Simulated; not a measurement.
## Single-point calculation, with input and output: P$_{2}$S

System: P$_{2}$S, multiplicity 9.
Method: UKS SPW92/6-31++G**.

Some settings of this run were made unusual or wrong on purpose. The geometry comes from this level: PBE0-D4/def2-TZVP. Figures and captions count atoms from 1; the log counts them from 0 in places.

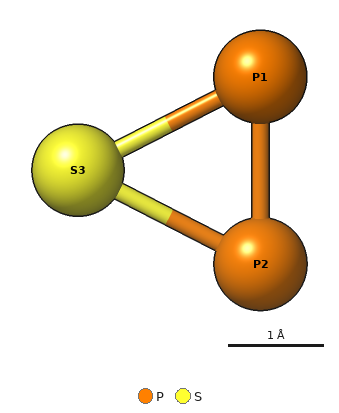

*The structure (ball-and-stick view, seen on its broad side; atoms are numbered from 1 in the order of the input).*

Bond lengths as drawn: P–P 1.98 Å and P–S 2.16 Å.

### Input file
```yaml
crystal:
  periodic: [false, false, false]
  atoms:
    - {symbol: P, position_ang: [0.392309, 0.343255, -1.058013]}
    - {symbol: P, position_ang: [-1.162629, 0.129843, 0.151659]}
    - {symbol: S, position_ang: [0.770330, -0.473098, 0.906354]}
basis:
  gaussian: {orbitals: "6-31++G**"}
magnetization: {spin_polarized: true, initial_magnetization: 8}
hamiltonian: {xc: {name: SPW92}}
output: {forces: true}
```

Launch command:
```bash
dft run in.yaml --threads 4 --pin off --events-out ev --progress --plain --max-ram 3916MiB
```

### What the program printed
```
Functional definition: SPW92
  name "SPW92"
  cite "Dirac, Proc. Camb. Phil. Soc. 26, 376 (1930) doi:10.1017/S0305004100016108"
  cite "Slater, Phys. Rev. 81, 385 (1951) doi:10.1103/PhysRev.81.385"
  cite "Perdew & Wang, Phys. Rev. B 45, 13244 (1992) doi:10.1103/PhysRevB.45.13244"
  exchange = slater_x
  correlation = pw_c
719 factors; their error is unknown
mean field evaluation 1: about -29287.2908 eV, gradient 1.2e1 eV
mean field evaluation 2: about -29281.7705 eV, gradient 2.9e1 eV
mean field evaluation 4: about -29288.4816 eV, gradient 2.8e0 eV
mean field evaluation 8: about -29288.5386 eV, gradient 1.0e-1 eV
mean field evaluation 16: about -29288.5182 eV, gradient 5.0e-5 eV
mean field evaluation 32: about -29288.0864 eV, gradient 4.8e0 eV
mean field evaluation 64: about -29288.2759 eV, gradient 4.6e-1 eV
mean field -29288.51815437 eV, -1076.3331897025 hartree, gradient 8.0e-6 eV, S^2 20.002064; 6 other end points of the search recorded, 0 dependent functions left out
the calculation of the forces begins
reference -29288.51818991 eV, -1076.3331910087 hartree; 27, 19 occupied and 42, 50 virtual orbitals, 719 factors
Total energy: -29288.51818991 eV, -1076.3331910087 hartree
Atom 0 at     0.392309     0.343255    -1.058013 Å, force     5.779951     3.090478   -10.471988 eV/Å
Atom 1 at    -1.162629     0.129843     0.151659 Å, force   -11.888271     0.662808     3.280234 eV/Å
Atom 2 at     0.770330    -0.473098     0.906354 Å, force     6.108320    -3.753286     7.191754 eV/Å
Dipole moment:     0.108642    -0.066804     0.128038 e Å
```

### What the run reported

- outcome: converged
- total energy: −29288.5182 eV
- ⟨S²⟩: 20.002
- SCF solution under orbital rotations: stable
- largest force (length of the vector): 12.354 eV/Å
- dipole moment: 0.87 D
- hardware: 4 threads of Arm Neoverse V1, 23 GiB of memory available, shared host
- wall time: 1.8 s (CPU time 6 s)
- peak memory: 0.27 GiB

### Diagnosis

The input was spoiled on purpose: spin. The run converged all the same; its numbers are those of the faulty input and shouldn't be used.
